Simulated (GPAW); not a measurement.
# CaO (P6_3/mmc): G0W0 with GPAW, start to end

Aim: the G0W0 gap of CaO (P6_3/mmc) on LDA, step by step.

Calculated with GPAW 26.7.0; LDA and many-body steps on it, plane waves.

### 1. The starting structure

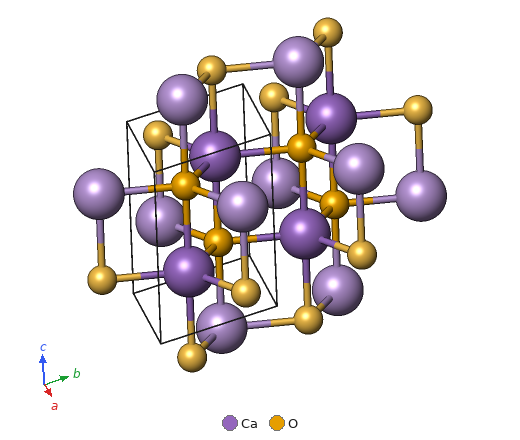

The cell as given, slightly off an axis (calcium purple, oxygen orange). 1×2×1 cells are drawn. Some periodic images of atoms are drawn too.

The cell and positions are those that the Materials Project relaxed with its own functionals (PBE, PBE+U or r2SCAN), kept fixed. This is not the form that CaO usually takes at ambient conditions.

### 2. Ground state

This step: GPAW 26.7.0; DFT, LDA, plane waves, PAW.

The ground-state density comes first.

Contents of run.py:

```python
import json
import numpy as np
from gpaw.mpi import world
from ase import Atoms
from gpaw import GPAW, PW, FermiDirac

atoms = Atoms(['Ca', 'Ca', 'O', 'O'],
    cell=[[3.9919758245, 0.0000000000, 0.0000000000],
      [-1.9959879122, 3.4571524753, 0.0000000000],
      [0.0000000000, 0.0000000000, 4.7848400100]],
    scaled_positions=[[0.3333333333, 0.6666666667, 0.7500000000],
      [0.6666666667, 0.3333333333, 0.2500000000],
      [0.3333333333, 0.6666666667, 0.2500000000],
      [0.6666666667, 0.3333333333, 0.7500000000]],
    pbc=(True, True, True))
calc = GPAW(mode=PW(600),
    xc='LDA',
    kpts={'size': (6, 6, 6), 'gamma': True},
    occupations=FermiDirac(0.001),
    nbands=-8,
    convergence={'density': 1e-6, 'bands': -3},
    maxiter=100,
    txt='gs.txt')
atoms.calc = calc
res = {'energy': atoms.get_potential_energy()}
kpts = calc.get_ibz_k_points()
res['kpts'] = kpts
res['eigenvalues'] = [calc.get_eigenvalues(kpt=k) for k in range(len(kpts))]
res['n_electrons'] = calc.get_number_of_electrons()
calc.write('gs.gpw')

if world.rank == 0:
    with open('result.json', 'w') as f:
        json.dump(res, f, default=lambda x: x.tolist())
```

Run with:

```console
mpirun -n 4 gpaw python run.py
```

Numbers of over 12 decimals in the logs are rounded to 6 here.

The log of the run:

```text
__  _  _
 | _ |_)|_||  |
 |__||  | ||/\| - 26.7.0

Input parameters:
  mode=PW(ecut=600.0),
  convergence={'density': 1e-06, 'bands': -3},
  kpts=MonkhorstPack(size=(6, 6, 6), gamma=True),
  maxiter=100,
  nbands=-8,
  occupations=Occupations(name='fermi-dirac', width=0.001, fixmagmom=False),
  xc=XC(name='LDA')
  [... matrices ...]
Diagonalizing LCAO Hamiltonian
Converting LCAO to pw mode

        Ca  O

        O   Ca

Atoms  # Å, Bohr magnetons
|   | symbol |         x |        y |        z |    initial magnetic moments |
| 0 |     Ca | -0.000000 | 2.304768 | 3.588630 | ( 0.0000,  0.0000,  0.0000) |
| 1 |     Ca |  1.995988 | 1.152384 | 1.196210 | ( 0.0000,  0.0000,  0.0000) |
| 2 |      O | -0.000000 | 2.304768 | 1.196210 | ( 0.0000,  0.0000,  0.0000) |
| 3 |      O |  1.995988 | 1.152384 | 3.588630 | ( 0.0000,  0.0000,  0.0000) |

Unit cell  # Å
| periodic |         x |        y |        z |  lengths |     angles |
|      yes |  3.991976 | 0.000000 | 0.000000 | 3.991976 |  90.000000 |
|      yes | -1.995988 | 3.457152 | 0.000000 | 3.991976 |  90.000000 |
|      yes |  0.000000 | 0.000000 | 4.784840 | 4.784840 | 120.000000 |

Number of symmetries: 12
Symmetry operations  # r_c * U_cc + t_c -> r_c
|    | kind |            matrix            |
|  0 |  σ   |  1, 1, 0,  0,-1, 0,  0, 0, 1 |
|  1 |  S6  |  1, 1, 0, -1, 0, 0,  0, 0,-1 |
|  2 |  E   |  1, 0, 0,  0, 1, 0,  0, 0, 1 |
|  3 |  C2  |  1, 0, 0, -1,-1, 0,  0, 0,-1 |
|  4 |  C2  |  0, 1, 0,  1, 0, 0,  0, 0,-1 |
|  5 |  C3  |  0, 1, 0, -1,-1, 0,  0, 0, 1 |
|  6 |  S6  |  0,-1, 0,  1, 1, 0,  0, 0,-1 |
|  7 |  σ   |  0,-1, 0, -1, 0, 0,  0, 0, 1 |
|  8 |  σ   | -1, 0, 0,  1, 1, 0,  0, 0, 1 |
|  9 |  i   | -1, 0, 0,  0,-1, 0,  0, 0,-1 |
| 10 |  C3  | -1,-1, 0,  1, 0, 0,  0, 0, 1 |
| 11 |  C2  | -1,-1, 0,  0, 1, 0,  0, 0,-1 |

BZ-sampling:
  Number of BZ points: 216
  Number of IBZ points: 34

  Monkhorst-Pack size: [6, 6, 6]
  Monkhorst-Pack shift: [0.083333, 0.083333, 0.083333]

K-points  # in reciprocal-cell coordinates
|     |                                coordinates |     weight |
|   0 | (  0.00000000,   0.00000000,   0.00000000) | 0.00462963 |
|   1 | (  0.00000000,   0.00000000,   0.16666667) | 0.00925926 |
|   2 | (  0.00000000,   0.00000000,   0.33333333) | 0.00925926 |
|   3 | (  0.00000000,   0.00000000,   0.50000000) | 0.00462963 |
|   4 | (  0.16666667,   0.00000000,  -0.33333333) | 0.02777778 |
|   5 | (  0.16666667,   0.00000000,  -0.16666667) | 0.02777778 |
|   6 | (  0.16666667,   0.00000000,   0.00000000) | 0.02777778 |
|   7 | (  0.16666667,   0.00000000,   0.16666667) | 0.02777778 |
|   8 | (  0.16666667,   0.00000000,   0.33333333) | 0.02777778 |
|   9 | (  0.16666667,   0.00000000,   0.50000000) | 0.02777778 |
| ... |                                            |            |
|  33 | (  0.50000000,   0.50000000,   0.50000000) | 0.01388889 |

Plane wave coefficients: 2226
Cutoff: 600.0 eV

Spin-components: 1 (collinear spins)
Bands:           24
Projectors:      20
Spin-degeneracy: 2
Datatype:        complex128

  Storage: CPU
  Wave functions: 28_684_032 bytes (7_171_008 per core)
  Projectors: 27_488_864 bytes (6_872_216 per core)
  [... matrices ...]
Parallelization:
  kpt:    4
  domain: 1
  band:   1

Density:
  Valence electrons: 32.0
  Components: 1
  Grid points: [24 24 28]
  Charge: 0.0  # |e|

Potential:
  Grid points: [24 24 28]

species:
  Ca:
    name:    Calcium
    Z:       20.0
    valence: 10
    core:    10
    charge:  0.0  # [|e|]
    compensation charges:
      type: gauss
      rc: 0.37  # [Å]
      lmax: 2
    cutoffs:
      filter: 2.10  # [Å]
      core: 1.17  # [Å]
    projectors
    | kind |    occ | energy [eV] | rcut [Å] |
    |   3s |  2.000 |     -46.826 |    1.175 |
    |   4s |  2.000 |      -3.864 |    1.175 |
    |   3p |  6.000 |     -27.986 |    1.154 |
    |    p |        |      -0.774 |    1.154 |
    |    d |        |       0.000 |    0.937 |

    Using partial waves for Ca as LCAO basis

  O:
    name:    Oxygen
    Z:       8.0
    valence: 6
    core:    2
    charge:  0.0  # [|e|]
    compensation charges:
      type: gauss
      rc: 0.21  # [Å]
      lmax: 2
    cutoffs:
      filter: 1.17  # [Å]
      core: 0.83  # [Å]
    projectors
    | kind |    occ | energy [eV] | rcut [Å] |
    |   2s |  2.000 |     -23.752 |    0.688 |
    |   2p |  4.000 |      -9.195 |    0.598 |
    |    s |        |       3.459 |    0.688 |
    |    p |        |      18.016 |    0.598 |
    |    d |        |       0.000 |    0.619 |

    Using partial waves for O as LCAO basis

Reference energy: -40988.641845  # eV

eigensolver:
  PPCG
  Converge bands: -3
  niter=2

density mixing:
  MSR1-Mixer
  Pratt-step length: 0.05
  Maximum mixing coefficient: 0.75
  Old densities: 10
  SVD Regularization: 0.005
  Good broyden scale: 1.0
  Trust region scale: 1.0
  Backstep threshold: 4.0
  History deletion threshold: 6.0
  Fourier metric: weight=20.0, sigma=0.015

occupation numbers:
  Fermi-Dirac:
    width: 0.0010  # eV

poisson solver:
  ecut: 4800.0  # eV

xc functional:
  name: None

Initialization done in: 1.150 s

convergence criteria:
- Maximum integral of absolute [dens]ity change: 1e-06 electrons / valence electron
- Maximum [total energy] change in last 3 cyles: 0.0005 eV / valence electron
- Maximum integral of absolute [eigenst]ate change: 4e-08 eV^2 / valence electron
maximum number of iterations: 100

SCF iterations
|iter     |     time |      energy | eigst |  dens |
|iter:   1|  |  -31.858313 | +2.27 |       |
|iter:   2|  |  -30.886933 | +0.59 | -0.92 |
|iter:   3|  |  -28.546076 | +0.12 | -0.97 |
|iter:   4|  |  -28.453095 | -0.34 | -1.41 |
|iter:   5|  |  -28.424599 | -0.69 | -1.68 |
|iter:   6|  |  -28.424392 | -1.26 | -2.70 |
|iter:   7|  |  -28.424438c| -1.83 | -3.07 |
|iter:   8|  |  -28.424436c| -2.11 | -3.99 |
|iter:   9|  |  -28.424436c| -1.92 | -4.73 |
|iter:  10|  |  -28.424436c| -2.48 | -5.30 |
|iter:  11|  |  -28.424436c| -3.03 | -5.84 |
|iter:  12|  |  -28.424436c| -3.39 | -6.61c|
|iter:  13|  |  -28.424436c| -4.02 | -7.14c|
|iter:  14|  |  -28.424436c| -4.56 | -8.26c|
|iter:  15|  |  -28.424436c| -4.77 | -8.76c|
|iter:  16|  |  -28.424436c| -5.22 | -9.69c|
|iter:  17|  |  -28.424436c| -5.58 |-10.18c|
|iter:  18|  |  -28.424436c| -5.80 |-10.96c|
|iter:  19|  |  -28.424436c| -6.48 |-11.57c|
|iter:  20|  |  -28.424436c| -6.91 |-11.78c|
|iter:  21|  |  -28.424436c| -7.30 |-12.14c|
|iter:  22|  |  -28.424436c| -7.47c|-12.32c|

Converged in 22 steps
SCF loop duration: 18.598 s (0.845 s/step)
Energy contributions relative to reference atoms: (reference = -40988.641845)
  [... matrices ...]
Energy contributions:
  Kinetic:          21.778162
  Coulomb:         -17.222810
  Zero:             -1.120937
  External:          0.000000
  Xc:              -31.858851
  Entropy:          -0.000000
  Spinorbit:         0.000000
  ----------------------------
  Free energy:     -28.424436
  Extrapolated:    -28.424436

dipole moment: (0.000001, 0.000002, 0.000002)  # |e|*Ang

Fermi level: 3.078
Eigenvalues  # (at kpt = [0.000, 0.000, 0.000])
| band index |      eig [eV] | occ [0-2] |
|          0 |       -34.166 |     2.000 |
|        ... |               |           |
|          8 |       -12.103 |     2.000 |
|          9 |       -11.901 |     2.000 |
|         10 |         1.798 |     2.000 |
|         11 |         1.798 |     2.000 |
|         12 |         1.843 |     2.000 |
|         13 |         1.843 |     2.000 |
|         14 |         1.871 |     2.000 |
|         15 |         2.983 |     2.000 |
|         16 |         5.983 |     0.000 |
|         17 |         9.013 |     0.000 |
|         18 |         9.013 |     0.000 |
|         19 |        10.595 |     0.000 |
|         20 |        10.633 |     0.000 |
|         21 |        11.309 |     0.000 |
|         22 |        11.422 |     0.000 |
|         23 |        11.423 |     0.000 |

Gap: 3.001 eV
Transition (v -> c):
  (s=0, k=0, n=15, [0.00, 0.00, 0.00]) -> (s=0, k=0, n=16, [0.00, 0.00, 0.00])
No difference between direct/indirect transitions
# Writing to gs.gpw (mode='')
  [... matrices ...]
```

Wall time 22 s (4 MPI ranks of Arm Neoverse V1, shared host); peak memory 0.69 GiB.

Numbers from this step:

| Quantity | Value |
| --- | --- |
| total energy | -28.42 eV |
| gap | 3.001 eV |
| k of the valence top | 0, 0, 0 |
| k of the conduction bottom | 0, 0, 0 |
| least direct gap | 3.001 eV |

The gap is direct, at Γ.

### 3. Bands along the symmetry lines

The cheap functional maps the bands first; the places of the edges decide which points the dearer methods must see.

Contents of run.py:

```python
import json
import numpy as np
from gpaw.mpi import world
from gpaw import GPAW

path = [[0.000000, 0.000000, 0.000000],
    [0.062500, 0.000000, 0.000000],
    [0.125000, 0.000000, 0.000000],
    [0.187500, 0.000000, 0.000000],
    [0.250000, 0.000000, 0.000000],
    [0.312500, 0.000000, 0.000000],
    [0.375000, 0.000000, 0.000000],
    [0.437500, 0.000000, 0.000000],
    [0.500000, 0.000000, 0.000000],
    [0.479167, 0.041667, 0.000000],
    [0.458333, 0.083333, 0.000000],
    [0.437500, 0.125000, 0.000000],
    [0.416667, 0.166667, 0.000000],
    [0.395833, 0.208333, 0.000000],
    [0.375000, 0.250000, 0.000000],
    [0.354167, 0.291667, 0.000000],
    [0.333333, 0.333333, 0.000000],
    [0.291667, 0.291667, 0.000000],
    [0.250000, 0.250000, 0.000000],
    [0.208333, 0.208333, 0.000000],
    [0.166667, 0.166667, 0.000000],
    [0.125000, 0.125000, 0.000000],
    [0.083333, 0.083333, 0.000000],
    [0.041667, 0.041667, 0.000000],
    [0.000000, 0.000000, 0.000000],
    [0.000000, 0.000000, 0.062500],
    [0.000000, 0.000000, 0.125000],
    [0.000000, 0.000000, 0.187500],
    [0.000000, 0.000000, 0.250000],
    [0.000000, 0.000000, 0.312500],
    [0.000000, 0.000000, 0.375000],
    [0.000000, 0.000000, 0.437500],
    [0.000000, 0.000000, 0.500000],
    [0.062500, 0.000000, 0.500000],
    [0.125000, 0.000000, 0.500000],
    [0.187500, 0.000000, 0.500000],
    [0.250000, 0.000000, 0.500000],
    [0.312500, 0.000000, 0.500000],
    [0.375000, 0.000000, 0.500000],
    [0.437500, 0.000000, 0.500000],
    [0.500000, 0.000000, 0.500000],
    [0.479167, 0.041667, 0.500000],
    [0.458333, 0.083333, 0.500000],
    [0.437500, 0.125000, 0.500000],
    [0.416667, 0.166667, 0.500000],
    [0.395833, 0.208333, 0.500000],
    [0.375000, 0.250000, 0.500000],
    [0.354167, 0.291667, 0.500000],
    [0.333333, 0.333333, 0.500000],
    [0.291667, 0.291667, 0.500000],
    [0.250000, 0.250000, 0.500000],
    [0.208333, 0.208333, 0.500000],
    [0.166667, 0.166667, 0.500000],
    [0.125000, 0.125000, 0.500000],
    [0.083333, 0.083333, 0.500000],
    [0.041667, 0.041667, 0.500000],
    [0.000000, 0.000000, 0.500000],
    [0.500000, 0.000000, 0.500000],
    [0.500000, 0.000000, 0.437500],
    [0.500000, 0.000000, 0.375000],
    [0.500000, 0.000000, 0.312500],
    [0.500000, 0.000000, 0.250000],
    [0.500000, 0.000000, 0.187500],
    [0.500000, 0.000000, 0.125000],
    [0.500000, 0.000000, 0.062500],
    [0.500000, 0.000000, 0.000000],
    [0.333333, 0.333333, 0.500000],
    [0.333333, 0.333333, 0.437500],
    [0.333333, 0.333333, 0.375000],
    [0.333333, 0.333333, 0.312500],
    [0.333333, 0.333333, 0.250000],
    [0.333333, 0.333333, 0.187500],
    [0.333333, 0.333333, 0.125000],
    [0.333333, 0.333333, 0.062500],
    [0.333333, 0.333333, 0.000000]]
calc = GPAW('gs.gpw').fixed_density(kpts=path,
    symmetry='off',
    nbands=26,
    convergence={'bands': 22},
    txt='bands.txt')
res = {}
kpts = calc.get_ibz_k_points()
res['kpts'] = kpts
res['eigenvalues'] = [calc.get_eigenvalues(kpt=k) for k in range(len(kpts))]
res['n_electrons'] = calc.get_number_of_electrons()

if world.rank == 0:
    with open('result.json', 'w') as f:
        json.dump(res, f, default=lambda x: x.tolist())
```

Run with:

```console
mpirun -n 4 gpaw python run.py
```

The log of the run:

```text
Diagonalizing LCAO Hamiltonian
Converting LCAO to pw mode
convergence criteria:
- Maximum integral of absolute [eigenst]ate change: 4e-08 eV^2 / valence electron
maximum number of iterations: 100

SCF iterations
|iter     |     time |      energy | eigst |  dens |
|iter:   1|  |             | +2.25 |       |
|iter:   2|  |             | +0.89 |       |
|iter:   3|  |             | +0.21 |       |
[...]
|iter:  36|  |             | -7.17 |       |
|iter:  37|  |             | -7.30 |       |
|iter:  38|  |             | -7.43c|       |
SCF steps: 38
  __  _  _
 | _ |_)|_||  |
 |__||  | ||/\| - 26.7.0

Input parameters:
  mode=PW(ecut=600.0),
  convergence={'bands': 22},
  gpts=array([24, 24, 28]),
  kpts=KPoints(kpts=array([[0.      , 0.      , 0.      ],
         [0.0625  , 0.      , 0.      ],
         [0.125   , 0.      , 0.      ],
         [0.1875  , 0.      , 0.      ],
[...]
[0.479167, 0.041667, 0.      ],
         [0.458333, 0.083333, 0.      ],
[...]
[0.416667, 0.166667, 0.      ],
[...]
[0.5     , 0.      , 0.0625  ],
         [0.5     , 0.      , 0.      ],
[...]
[0.333333, 0.333333, 0.125   ],
         [0.333333, 0.333333, 0.0625  ],
         [0.333333, 0.333333, 0.      ]])),
  maxiter=100,
  nbands=26,
  occupations=Occupations(name='fermi-dirac', width=0.001, fixmagmom=False),
  parallel={},
  symmetry=Symmetry(point_group=False, time_reversal=False),
  xc=XC(name='LDA')
  [... matrices ...]
timing:  # [seconds]
  Total: 0.029  # ━━━━━━━━━━━━━━━━━━━━━━━━━━━━━━━━━━━━━━━━━━━━━━━━━━━━━━━━━━━
```

The job ended after 67 s (4 MPI ranks; peak memory 0.8 GiB; 4.5 min of CPU time).

Numbers from this step:

| Item | Value |
| --- | --- |
| gap | 3.001 eV |
| k of the valence top | 0, 0, 0 |
| k of the conduction bottom | 0, 0, 0 |
| least direct gap | 3.001 eV |

The gap is 3.001 eV, as in the run before at this level.

The electronic bands at the labelled points (eV, zero at the top of the highest filled band):

```tsv
point	band 13	band 14	band 15	band 16	band 17	band 18	band 19	band 20
Γ	-1.14	-1.14	-1.11	0.00	3.00	6.03	6.03	7.61
M	-0.85	-0.85	-0.61	-0.37	4.55	5.14	5.14	7.53
K	-1.18	-0.72	-0.72	-0.28	3.91	3.92	7.15	7.29
Γ	-1.14	-1.14	-1.11	0.00	3.00	6.03	6.03	7.61
A	-1.28	-1.28	-1.28	-1.28	4.82	4.82	7.67	7.67
L	-1.05	-1.05	-0.75	-0.75	5.22	5.22	7.21	7.21
H	-0.94	-0.94	-0.90	-0.90	4.62	4.62	7.36	7.36
A	-1.28	-1.28	-1.28	-1.28	4.82	4.82	7.67	7.67
jump to L	-1.05	-1.05	-0.75	-0.75	5.22	5.22	7.21	7.21
M	-0.85	-0.85	-0.61	-0.37	4.55	5.14	5.14	7.53
jump to H	-0.94	-0.94	-0.90	-0.90	4.62	4.62	7.36	7.36
K	-1.18	-0.72	-0.72	-0.28	3.91	3.92	7.15	7.29
```

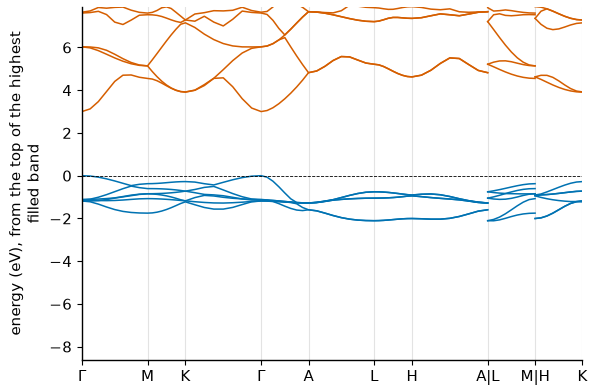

Electronic bands along the path; lines of filled and empty bands in two colours.

### 4. Empty states on the mesh, 3×3×4 mesh, 232 bands

The sums over transitions need many empty states on a uniform mesh; this step solves for them.

Contents of run.py:

```python
import json
import numpy as np
from gpaw.mpi import world
from gpaw import GPAW

calc = GPAW('gs.gpw').fixed_density(kpts={'size': (3, 3, 4), 'gamma': True},
    parallel={'domain': 1, 'band': 1},
    txt='nscf.txt')
calc.diagonalize_full_hamiltonian(nbands=232)
calc.write('full.gpw', mode='all')
res = {}
kpts = calc.get_ibz_k_points()
res['kpts'] = kpts
res['eigenvalues'] = [calc.get_eigenvalues(kpt=k) for k in range(len(kpts))]
res['n_electrons'] = calc.get_number_of_electrons()

if world.rank == 0:
    with open('result.json', 'w') as f:
        json.dump(res, f, default=lambda x: x.tolist())
```

Run with:

```console
mpirun -n 4 gpaw python run.py
```

The log of the run:

```text
Diagonalizing LCAO Hamiltonian
Converting LCAO to pw mode
convergence criteria:
- Maximum integral of absolute [eigenst]ate change: 4e-08 eV^2 / valence electron
maximum number of iterations: 100

SCF iterations
|iter     |     time |      energy | eigst |  dens |
|iter:   1|  |             | +2.11 |       |
|iter:   2|  |             | +0.76 |       |
|iter:   3|  |             | +0.01 |       |
[...]
|iter:  48|  |             | -6.69 |       |
|iter:  49|  |             | -6.75 |       |
[... further lines of this kind ...]
|iter:  58|  |             | -7.45c|       |
SCF steps: 58
  __  _  _
 | _ |_)|_||  |
 |__||  | ||/\| - 26.7.0

Input parameters:
  mode=PW(ecut=600.0),
  convergence={'density': 1e-06, 'bands': -3},
  gpts=array([24, 24, 28]),
  kpts=MonkhorstPack(size=(3, 3, 4), gamma=True),
  maxiter=100,
  nbands=24,
  occupations=Occupations(name='fermi-dirac', width=0.001, fixmagmom=False),
  parallel={'domain': 1, 'band': 1},
  xc=XC(name='LDA')
Matrix size: 2197x2197
# Writing to full.gpw (mode='all')
  [... matrices ...]

timing:  # [seconds]
  Total: 34.556  # ━━━━━━━━━━━━━━━━━━━━━━━━━━━━━━━━━━━━━━━━━━━━━━━━━━━━━━━━━━
```

Wall time 51 s (4 MPI ranks); peak memory 2.2 GiB.

Numbers from this step:

* gap: 3.001 eV
* k of the valence top: 0, 0, 0
* k of the conduction bottom: 0, 0, 0
* least direct gap: 3.001 eV
* k points computed: 10
* lowest point of the top converged band, above the valence top: 118.1721 eV

On this mesh the gap is 3.001 eV.

(Continued in part 2 of 2.)

[Paths, hosts, dates, memory and timing lines, banners, echoed tables and standing remarks are left out of the program output.]

[Logs are printed without paths, hosts, clocks, repeated set-up lines and the standing remarks that a program may print on its own settings, such as how far it seeks lower states.]

[Runs of the session that timed out or met a known fault of the program may be left out.]

[Hosts, paths, dates, database ids (printed as entryN), source tags and the programs' standing remarks are cut or masked in the printed files.]
